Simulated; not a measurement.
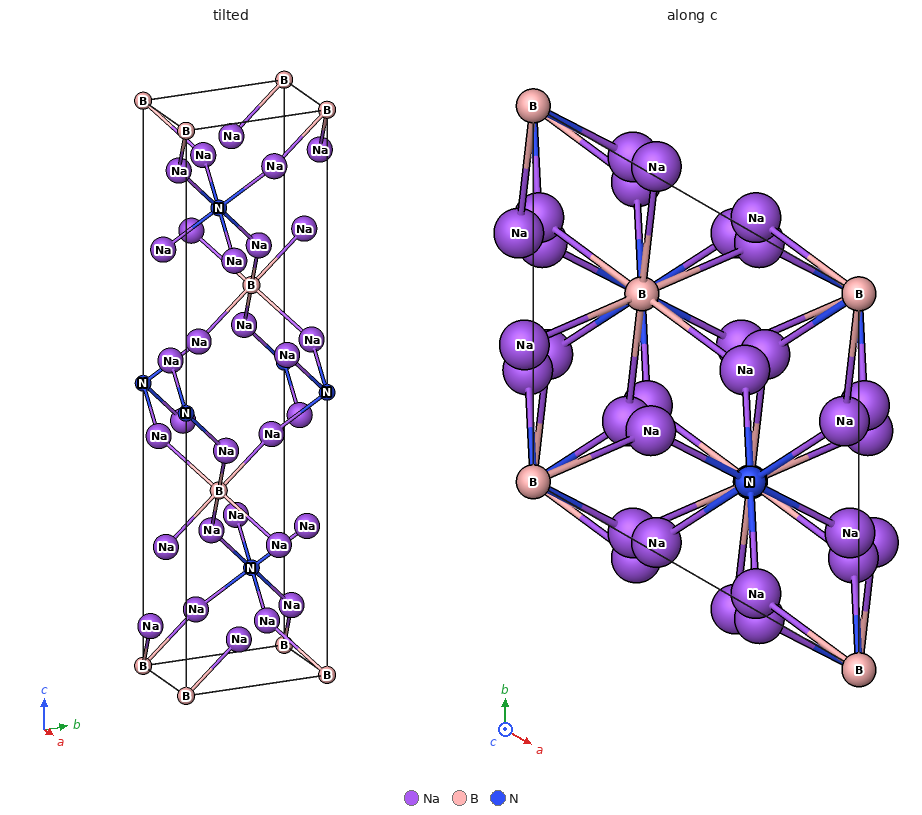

The structure above is drawn in ball-and-stick style and viewed slightly off an axis and along the c axis. The lines enclose the conventional unit cell; boundary atoms appear with their images. Cell: a = 6.26 Å, b = 6.26 Å, c = 18.63 Å, α = 90.00°, β = 90.00°, γ = 120.00°.

The initial geometry was a structure type filled with these elements by a generator (whether the compound takes this form wasn't checked). Earlier steps of the study may have refined or changed the cell and positions. It was run through an electronic-structure code as a DFT input.

Question: State composition, symmetry and coordination.

Answer: The material is Na6BN. It takes space group R-3 (No. 148) on a rhombohedral (trigonal R) lattice. It has 24 atoms to the cell (18 Na, 3 B, 3 N). The Na atoms are each bonded to one N and one B in a bent arrangement (about 2.4 Å to N, 2.7 Å to B). B bonds to six Na in an octahedral arrangement at about 2.7 Å. N is coordinated by six Na in an octahedral arrangement at about 2.4 Å. The bonds build a three-dimensional framework.

The calculation used DFT PBE, scalar-relativistic, plane waves, PAW, with an energy cutoff of 420 eV, k-points about 0.13 Å⁻¹ apart, Gaussian smearing of 0.1 eV, no spin polarisation.

Question: How large a gap does the method give, if there is one?

Answer: A metal: bands cross the Fermi level.

Question: How charged are the atoms, by the Bader scheme?

Answer: Na +0.66 e; B -1.96 e; N -2.00 e.

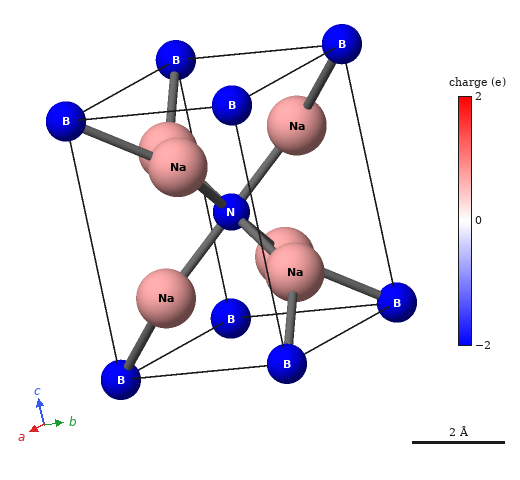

The atoms coloured by those charges. The run's cell of 8 atoms is drawn in a reduced setting, so axes and origin can differ from the first picture.

Question: Do the forces and the stress vanish for this geometry?

Answer: Yes. All forces vanish to within 0.01 eV/Å. The pressure is 0.0 GPa, close to zero.

Cost: the PBE single point behind this (8 atoms in its input) took 4.7 min of wall time on one thread of AMD EPYC 7R13 (Zen 3), with a peak memory of 1.8 GiB. Launch command: `dft run input.yaml --threads 1 --pin off --max-ram 2048MiB --backend cpu --events-out ev --progress --plain --runs-dir out`. The host was shared, so the time is rough. The program was a development build.
